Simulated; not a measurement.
# Geometry relaxation, with input and output: AlP (part 1 of 2)

System: AlP (slab, 20 atoms in the cell).
Method: DFT PBE, scalar-relativistic, plane waves, PAW, no spin polarisation.

The structure derives from an entry of the Crystallography Open Database. The input holds or restrains some coordinates. Forces given for the steps count only the free coordinates. It belongs to a series of runs on one base structure; here: clean surface, atoms relaxed. Figures and captions count atoms from 1; the log counts them from 0 in places.

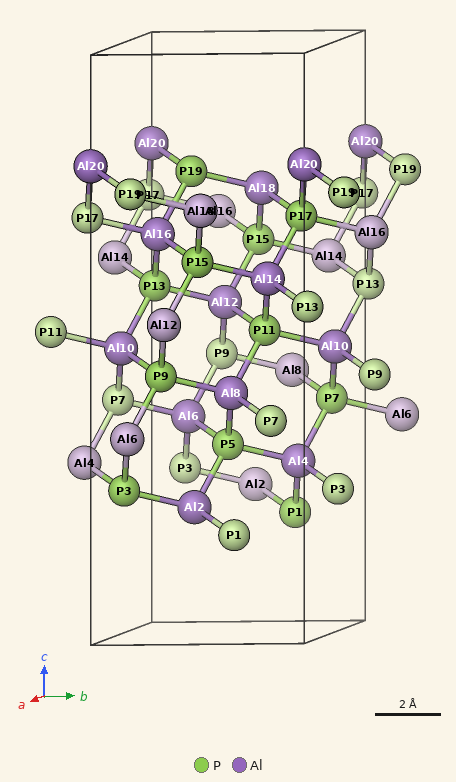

Figure 1. The starting structure (ball-and-stick view of the cell of the calculation, with the vacuum cut short, seen slightly off an axis; neighbours outside the cell are drawn fainter; atoms are numbered from 1 in the order of the input). An atom can appear more than once, as a periodic image.

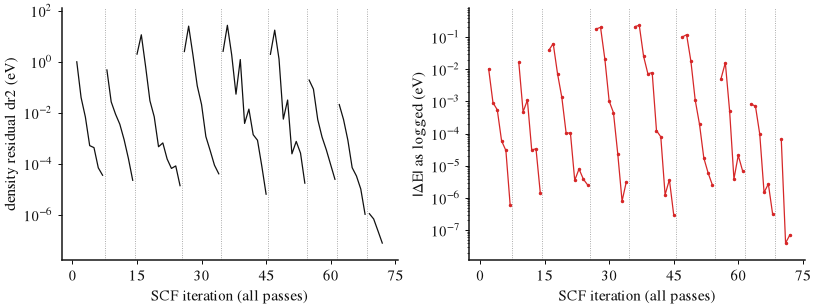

Figure 2. Convergence of the self-consistent field: density residual dr2 and size of the energy change against the SCF iteration. The dotted lines part the SCF passes of the relaxation: geometry steps, rejected trials and re-solves on a re-selected basis. The 9 passes take 4 to 11 iterations each, 72 in all.

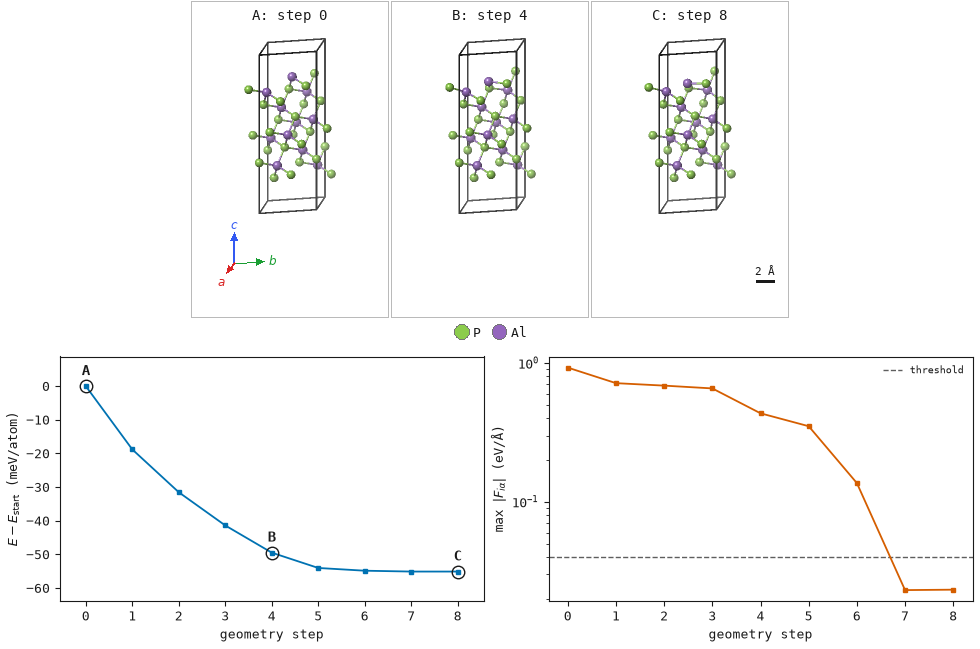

Figure 3. Frames of the restrained relaxation (ball-and-stick view of the cell of the calculation, with the vacuum cut short (origin shifted), with bonded neighbours outside it, seen slightly off an axis) above the curves, on which the letters mark them (the first geometry is step 0 here and step 1 in the log).

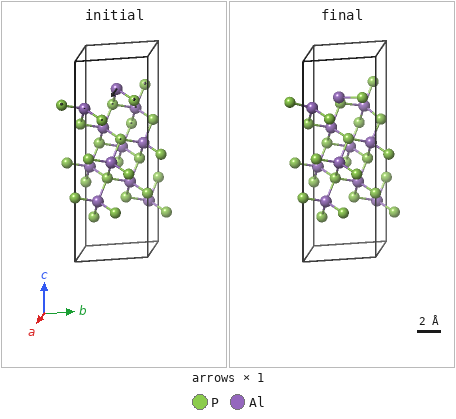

Figure 4. Before (left) and after (right) the restrained relaxation, at one scale (ball-and-stick view of the cell of the calculation, with the vacuum cut short (origin shifted), with bonded neighbours outside it, seen slightly off an axis). The black arrows give the displacements, at true length. Over 8 geometry steps the energy falls by 55.1 meV per atom. The largest force component goes from 0.93 to 0.023 eV/Å. The atom that moves furthest is Al20 (1.04 Å). By element the largest moves are Al 1.04 Å, P 0.29 Å. The cell stays as it was. Among the contacts that change: Al16–P17 2.360 → 2.438 Å, Al18–P19 2.360 → 2.426 Å, Al14–P17 2.360 → 2.402 Å, Al10–P13 2.360 → 2.390 Å. Among the angles that change: Al16–P19–Al20 109.5° → 79.8°, Al14–P17–Al20 109.5° → 85.7°, Al16–P17–Al20 109.5° → 122.1°. (Atoms are counted from 1 in the order of the input.)

These pictures come from the run below.

Input file
```yaml
crystal:
  lattice:
    - [5.451, 0.0, 0.0]
    - [-2.7255, 6.09440327, 0.0]
    - [0.0, 0.0, 28.5793664616]
  atoms:
    - { symbol: P, position: [0.1, 0.7, 0.2974173697] }
    - { symbol: Al, position: [0.7, 0.4, 0.3187418642] }
    - { symbol: P, position: [0.8, 0.1, 0.3400663483] }
    - { symbol: Al, position: [0.4, 0.8, 0.3613908324] }
    - { symbol: P, position: [0.5, 0.5, 0.3827153269] }
    - { symbol: Al, position: [0.1, 0.2, 0.404039811] }
    - { symbol: P, position: [0.2, 0.9, 0.4253642952] }
    - { symbol: Al, position: [0.8, 0.6, 0.4466887793] }
    - { symbol: P, position: [0.9, 0.3, 0.4680132738] }
    - { symbol: Al, position: [0.5, 0.0, 0.4893377579] }
    - { symbol: P, position: [0.6, 0.7, 0.5106622421] }
    - { symbol: Al, position: [0.2, 0.4, 0.5319867262] }
    - { symbol: P, position: [0.3, 0.1, 0.5533112207] }
    - { symbol: Al, position: [0.9, 0.8, 0.5746357048] }
    - { symbol: P, position: [0.0, 0.5, 0.595960189] }
    - { symbol: Al, position: [0.6, 0.2, 0.6172846731] }
    - { symbol: P, position: [0.7, 0.9, 0.6386091676] }
    - { symbol: Al, position: [0.3, 0.6, 0.6599336517] }
    - { symbol: P, position: [0.4, 0.3, 0.6812581358] }
    - { symbol: Al, position: [0.0, 0.0, 0.7025826303] }
basis:
  ecutwfc: 420.0
  fft_grid_basis: typed
kpoints:
  mp_grid: { grid: [5, 4, 1] }
hamiltonian:
  xc: pbe
  pseudopotentials: { kind: paw }
scf:
  occupations: { method: gaussian, width: 0.05 }
output:
  forces: true
  eigenvalues: true
efield:
  axis: 3
  dipole_correction: true
  ramp_width: 0.04
relax:
  adjacent_minimum: "off"
  f_tol: 0.04
  max_steps: 40
  constraints: [{ sites: [0, 1, 2, 3, 4, 5, 6, 7, 8, 9] }]
```

Command:
```bash
dft run input.yaml --threads 2 --pin off --max-ram 4423MiB --backend cpu --events-out ev --progress --plain --runs-dir out
```

The program's output
```
Engine: dft, x86_64-unknown-linux-gnu
Pseudopotentials: kind: paw
Pseudopotential: P, paw, valence charge 5, recommended cutoff 420 eV (normal), P.paw
Pseudopotential: Al, paw, valence charge 3, recommended cutoff 420 eV (normal), Al.paw
Functional definition: PBE
  parameter kappa = 0.804
  parameter beta = 0.06672455060314922
  exchange = pbe_x(kappa = kappa, mu = beta*pi^2/3)
  correlation = pbe_c(beta = beta)
Crystal: 20 atoms, lattice volume = 949.423 Å³
Basis set: ecut = 420 eV, 18459 PW (Γ), exchange–correlation on 80×90×384 points (8 copies of the dense FFT grid, shifted against one another)
Bands: 60, of which v1, the nominal top of the filled ones, is band 40 counted from 1 (39 counted from 0)
Symmetry: 1 space group operations
Space group: P1 (ITA 1), of the structure as read, at distance tolerance 9.8e-5 Å
k-points: 11 of 20 (time reversal used)
Non-local potential: P, projectors of the file, l = 0: 2, l = 1: 2, l = 2: 2
Non-local potential: Al, projectors of the file, l = 0: 2, l = 1: 2, l = 2: 1
PAW form: soft (Blöchl's): semilocal exchange-correlation on the pseudo side does not see the compensation charge
PAW one-centre angular grid: P, 110 points (default); XC on 64 Gauss nodes
PAW one-centre angular grid: Al, 110 points (default); XC on 64 Gauss nodes
Initial density: superposition of atomic densities (neutral atoms: chi_scale 0, normalization atom), corrected by the library's trained network
Initial wavefunctions: pseudopotential atomic-orbital guess
Functional: x = pbe(κ = 0.804, μ = 0.2195149727645171), c = pbe(β = 0.06672455060314922)
SCF iter   1: F=—  HF=-12936.198638 eV  |F-HF|=—  |Δ(HF+E_count)|=         —  Δρ=2.76e-3  dr2=9.88e-1  ethr=1.77e-3  p=0.133 e·Å  D=2.54e-2 V/Å  ΔV_dip=-0.72 eV  dr2_dipole=6.05e-1  V_vac-E_F(+/−)=4.53/5.25 eV  ⟨swp⟩=8.7  Hψ=3845  notcnv=0  defer=106
efield: sawtooth ramp at fractional position 0.9800 (placed from the atoms, in the widest stretch of the axis that holds none; the zero of the levels goes with the place), width 0.0400; the density the first Hamiltonian is built on has a dipole p = 0.133 e·Å; the dipole correction subtracts the counter field D = 2.54e-2 V/Å, which shifts the + side's vacuum level by -0.72 eV against the − side's; the planar-averaged density in the ramp window peaks in size at 3.6e-6 e/Å³
preconditioner: auto → LDOS  [metal: Δε(μ)=0.019 eV  Ē_g=7.820 eV  σ=0.050 eV  W_gap=0.21  n_scr=86 (ndim 8)  ℏωp=10.8 eV  f_vac=0.484  D(μ)=11.32/eV (n_scr^D=58)  β→1.0]
SCF iter   2: F=—  HF=-12936.188448 eV  |F-HF|=—  |Δ(HF+E_count)|=   1.02e-2  Δρ=9.68e-4  dr2=3.93e-2  ethr=1.24e-3  p=0.121 e·Å  D=2.30e-2 V/Å  ΔV_dip=-0.66 eV  dr2_dipole=1.72e-2  V_vac-E_F(+/−)=4.55/5.21 eV  ⟨swp⟩=1.8  Hψ=772  notcnv=0  defer=112
SCF iter   3: F=—  HF=-12936.189369 eV  |F-HF|=—  |Δ(HF+E_count)|=   9.20e-4  Δρ=4.08e-4  dr2=6.75e-3  ethr=4.91e-5  p=0.118 e·Å  D=2.26e-2 V/Å  ΔV_dip=-0.64 eV  dr2_dipole=2.07e-3  V_vac-E_F(+/−)=4.57/5.22 eV  ⟨swp⟩=2.4  Hψ=847  notcnv=0  defer=152
SCF iter   4: F=—  HF=-12936.188820 eV  |F-HF|=—  |Δ(HF+E_count)|=   5.49e-4  Δρ=1.38e-4  dr2=5.12e-4  ethr=8.44e-6  p=0.120 e·Å  D=2.28e-2 V/Å  ΔV_dip=-0.65 eV  dr2_dipole=2.22e-5  V_vac-E_F(+/−)=4.56/5.22 eV  ⟨swp⟩=2.3  Hψ=754  notcnv=0  defer=152
SCF iter   5: F=—  HF=-12936.188880 eV  |F-HF|=—  |Δ(HF+E_count)|=   5.97e-5  Δρ=1.01e-4  dr2=4.27e-4  ethr=6.40e-7  p=0.120 e·Å  D=2.29e-2 V/Å  ΔV_dip=-0.65 eV  dr2_dipole=9.60e-5  V_vac-E_F(+/−)=4.56/5.21 eV  ⟨swp⟩=2.5  Hψ=1144  notcnv=0  defer=152
SCF iter   6: F=—  HF=-12936.188850 eV  |F-HF|=—  |Δ(HF+E_count)|=   3.00e-5  Δρ=4.55e-5  dr2=6.90e-5  ethr=5.34e-7  p=0.120 e·Å  D=2.29e-2 V/Å  ΔV_dip=-0.66 eV  dr2_dipole=1.22e-5  V_vac-E_F(+/−)=4.56/5.21 eV  ⟨swp⟩=2.6  Hψ=871  notcnv=0  defer=152
SCF iter   7: F=-12936.188810 eV  HF=-12936.188849 eV  |F-HF|=3.88e-5  |Δ(HF+E_count)|=   5.90e-7  Δρ=2.96e-5  dr2=3.53e-5  ethr=5.00e-8  p=0.121 e·Å  D=2.30e-2 V/Å  ΔV_dip=-0.66 eV  dr2_dipole=1.23e-5  V_vac-E_F(+/−)=4.56/5.21 eV  ⟨swp⟩=24.0  Hψ=5002  notcnv=0
SCF 1 converged in 7 iterations: F = -12936.188810 eV  dr2 = 3.53e-5
  greatest PAW one-centre occupation: 0.812 electrons in one spin orbital (limit 2), on the P atom at site 0 (counted from 0), in its partial waves of l = 0
relax step   1: F+E_penalty+E_count = -12936.18881025 eV  Δ(F+E_penalty+E_count) = +0.000e0 eV  max|allowed force component| = 9.251e-1 eV/Å  Δτ_max = 0.0000 Å  (7 SCF iters, dr2 threshold 4.00e-5 eV, accepted)
Initial density: handed on by an earlier stage of this run
Initial wavefunctions: those handed on with the density
iter 1 solved again at ethr=2.66e-4 eV; its pass at ethr=3.10e-3 eV (dr2=2.13e-1 eV) is discarded
SCF iter   1: F=—  HF=-12936.582893 eV  |F-HF|=—  |Δ(HF+E_count)|=         —  Δρ=2.71e-3  dr2=4.74e-1  ethr=2.66e-4  p=0.121 e·Å  D=2.30e-2 V/Å  ΔV_dip=-0.66 eV  dr2_dipole=2.25e-1  V_vac-E_F(+/−)=4.57/5.23 eV  ⟨swp⟩=2.0  Hψ=2549  notcnv=0  defer=144
efield: sawtooth ramp at fractional position 0.9800 (handed on by an earlier solve), width 0.0400; the density the first Hamiltonian is built on has a dipole p = 0.121 e·Å; the dipole correction subtracts the counter field D = 2.30e-2 V/Å, which shifts the + side's vacuum level by -0.66 eV against the − side's; the planar-averaged density in the ramp window peaks in size at 6.2e-8 e/Å³
eigensolver tolerance schedule calibrated: the retry pair's looser diagonalisation under-reported the residual by θ = 0.55 (0.52/decade); ethr = c·dr2/N_el runs at the constant in force after the calibration composes with the one it found (an armed cap, an earlier calibration), c = 3.7e-3
preconditioner: auto → LDOS  [metal: Δε(μ)=0.031 eV  Ē_g=7.834 eV  σ=0.050 eV  W_gap=0.31  n_scr=86 (ndim 8)  ℏωp=10.8 eV  f_vac=0.486  D(μ)=12.57/eV (n_scr^D=72)  β→1.0]
SCF iter   2: F=—  HF=-12936.566414 eV  |F-HF|=—  |Δ(HF+E_count)|=   1.65e-2  Δρ=1.08e-3  dr2=2.66e-2  ethr=2.22e-5  p=0.122 e·Å  D=2.32e-2 V/Å  ΔV_dip=-0.66 eV  dr2_dipole=6.59e-4  V_vac-E_F(+/−)=4.55/5.21 eV  ⟨swp⟩=3.0  Hψ=1280  notcnv=0  defer=144
SCF iter   3: F=—  HF=-12936.565935 eV  |F-HF|=—  |Δ(HF+E_count)|=   4.78e-4  Δρ=5.30e-4  dr2=8.82e-3  ethr=1.25e-6  p=0.123 e·Å  D=2.34e-2 V/Å  ΔV_dip=-0.67 eV  dr2_dipole=1.33e-4  V_vac-E_F(+/−)=4.54/5.21 eV  ⟨swp⟩=3.6  Hψ=1526  notcnv=0  defer=144
SCF iter   4: F=—  HF=-12936.564840 eV  |F-HF|=—  |Δ(HF+E_count)|=   1.10e-3  Δρ=2.71e-4  dr2=3.54e-3  ethr=4.13e-7  p=0.125 e·Å  D=2.38e-2 V/Å  ΔV_dip=-0.68 eV  dr2_dipole=8.19e-4  V_vac-E_F(+/−)=4.53/5.21 eV  ⟨swp⟩=3.5  Hψ=1331  notcnv=0  defer=144
SCF iter   5: F=—  HF=-12936.564809 eV  |F-HF|=—  |Δ(HF+E_count)|=   3.13e-5  Δρ=1.52e-4  dr2=8.76e-4  ethr=1.66e-7  p=0.127 e·Å  D=2.41e-2 V/Å  ΔV_dip=-0.69 eV  dr2_dipole=1.61e-4  V_vac-E_F(+/−)=4.52/5.21 eV  ⟨swp⟩=2.6  Hψ=968  notcnv=0  defer=144
SCF iter   6: F=—  HF=-12936.564775 eV  |F-HF|=—  |Δ(HF+E_count)|=   3.38e-5  Δρ=7.79e-5  dr2=1.60e-4  ethr=4.10e-8  p=0.127 e·Å  D=2.43e-2 V/Å  ΔV_dip=-0.69 eV  dr2_dipole=2.58e-8  V_vac-E_F(+/−)=4.52/5.21 eV  ⟨swp⟩=3.0  Hψ=1284  notcnv=0  defer=144
SCF iter   7: F=-12936.564768 eV  HF=-12936.564774 eV  |F-HF|=6.30e-6  |Δ(HF+E_count)|=   1.42e-6  Δρ=3.08e-5  dr2=2.24e-5  ethr=2.51e-9  p=0.127 e·Å  D=2.43e-2 V/Å  ΔV_dip=-0.69 eV  dr2_dipole=9.37e-7  V_vac-E_F(+/−)=4.52/5.21 eV  ⟨swp⟩=19.3  Hψ=4915  notcnv=0
SCF 2 converged in 7 iterations: F = -12936.564768 eV  dr2 = 2.24e-5
[... from here on the iterations of each SCF are left out, up to the last one ...]
relax step   2: F+E_penalty+E_count = -12936.56476756 eV  Δ(F+E_penalty+E_count) = -3.760e-1 eV  max|allowed force component| = 7.149e-1 eV/Å  Δτ_max = 0.1948 Å  (7 SCF iters, dr2 threshold 5.35e-5 eV, accepted)
efield: sawtooth ramp at fractional position 0.9800 (handed on by an earlier solve), width 0.0400; the density the first Hamiltonian is built on has a dipole p = 0.127 e·Å; the dipole correction subtracts the counter field D = 2.43e-2 V/Å, which shifts the + side's vacuum level by -0.69 eV against the − side's; the planar-averaged density in the ramp window peaks in size at 6.0e-8 e/Å³
preconditioner: auto → LDOS  [insulator: Δε(μ)=0.082 eV  Ē_g=7.838 eV  σ=0.050 eV  W_gap=0.75  n_scr=86 (ndim 8)  ℏωp=10.8 eV  f_vac=0.488  D(μ)=5.33/eV (n_scr^D=8)  ε∞_Penn≈2.9  β→1.0]
SCF 3 converged in 11 iterations: F = -12936.819169 eV  dr2 = 1.38e-5
relax step   3: F+E_penalty+E_count = -12936.81916859 eV  Δ(F+E_penalty+E_count) = -2.544e-1 eV  max|allowed force component| = 6.863e-1 eV/Å  Δτ_max = 0.1951 Å  (11 SCF iters, dr2 threshold 3.19e-5 eV, accepted)
efield: sawtooth ramp at fractional position 0.9800 (handed on by an earlier solve), width 0.0400; the density the first Hamiltonian is built on has a dipole p = 0.121 e·Å; the dipole correction subtracts the counter field D = 2.31e-2 V/Å, which shifts the + side's vacuum level by -0.66 eV against the − side's; the planar-averaged density in the ramp window peaks in size at 3.4e-8 e/Å³
preconditioner: auto → LDOS  [insulator: Δε(μ)=0.115 eV  Ē_g=7.844 eV  σ=0.050 eV  W_gap=0.90  n_scr=86 (ndim 8)  ℏωp=10.8 eV  f_vac=0.490  D(μ)=1.82/eV (n_scr^D=4)  ε∞_Penn≈2.9  β→1.0]
SCF 4 converged in 9 iterations: F = -12937.016502 eV  dr2 = 4.02e-5
relax step   4: F+E_penalty+E_count = -12937.01650173 eV  Δ(F+E_penalty+E_count) = -1.973e-1 eV  max|allowed force component| = 6.552e-1 eV/Å  Δτ_max = 0.1950 Å  (9 SCF iters, dr2 threshold 1.00e-4 eV, accepted)
efield: sawtooth ramp at fractional position 0.9800 (handed on by an earlier solve), width 0.0400; the density the first Hamiltonian is built on has a dipole p = 0.100 e·Å; the dipole correction subtracts the counter field D = 1.90e-2 V/Å, which shifts the + side's vacuum level by -0.54 eV against the − side's; the planar-averaged density in the ramp window peaks in size at 3.2e-8 e/Å³
preconditioner: auto → LDOS  [insulator: Δε(μ)=0.126 eV  Ē_g=7.847 eV  σ=0.050 eV  W_gap=0.92  n_scr=86 (ndim 8)  ℏωp=10.8 eV  f_vac=0.492  D(μ)=1.18/eV (n_scr^D=4)  ε∞_Penn≈2.9  β→1.0]
SCF 5 converged in 11 iterations: F = -12937.178109 eV  dr2 = 6.39e-6
relax step   5: F+E_penalty+E_count = -12937.17810943 eV  Δ(F+E_penalty+E_count) = -1.616e-1 eV  max|allowed force component| = 4.336e-1 eV/Å  Δτ_max = 0.1952 Å  (11 SCF iters, dr2 threshold 1.00e-4 eV, accepted)
efield: sawtooth ramp at fractional position 0.9800 (handed on by an earlier solve), width 0.0400; the density the first Hamiltonian is built on has a dipole p = 0.065 e·Å; the dipole correction subtracts the counter field D = 1.24e-2 V/Å, which shifts the + side's vacuum level by -0.35 eV against the − side's; the planar-averaged density in the ramp window peaks in size at 3.6e-8 e/Å³
preconditioner: auto → LDOS  [insulator: Δε(μ)=0.114 eV  Ē_g=7.848 eV  σ=0.050 eV  W_gap=0.89  n_scr=86 (ndim 8)  ℏωp=10.8 eV  f_vac=0.494  D(μ)=1.62/eV (n_scr^D=4)  ε∞_Penn≈2.9  β→1.0]
SCF 6 converged in 9 iterations: F = -12937.269084 eV  dr2 = 1.73e-5
relax step   6: F+E_penalty+E_count = -12937.26908381 eV  Δ(F+E_penalty+E_count) = -9.097e-2 eV  max|allowed force component| = 3.500e-1 eV/Å  Δτ_max = 0.1950 Å  (9 SCF iters, dr2 threshold 8.24e-5 eV, accepted)
efield: sawtooth ramp at fractional position 0.9800 (handed on by an earlier solve), width 0.0400; the density the first Hamiltonian is built on has a dipole p = 0.028 e·Å; the dipole correction subtracts the counter field D = 5.27e-3 V/Å, which shifts the + side's vacuum level by -0.15 eV against the − side's; the planar-averaged density in the ramp window peaks in size at 6.1e-8 e/Å³
eigensolver tolerance schedule calibrated: the retry pair's looser diagonalisation under-reported the residual by θ = 0.32 (0.25/decade); ethr = c·dr2/N_el runs at the constant in force after the calibration composes with the one it found (an armed cap, an earlier calibration), c = 1.6e-2
preconditioner: auto → LDOS  [insulator: Δε(μ)=0.081 eV  Ē_g=7.855 eV  σ=0.050 eV  W_gap=0.67  n_scr=86 (ndim 8)  ℏωp=10.8 eV  f_vac=0.494  D(μ)=10.37/eV (n_scr^D=50)  ε∞_Penn≈2.9  β→1.0]
SCF 7 converged in 7 iterations: F = -12937.285403 eV  dr2 = 2.45e-5
```

The PBE relaxation behind this (20 atoms in its input) took 3.4 min on 2 threads of Intel Xeon 6975P-C (Granite Rapids), with a peak memory of 1.4 GiB. The host was shared with other jobs. The program was a development build.
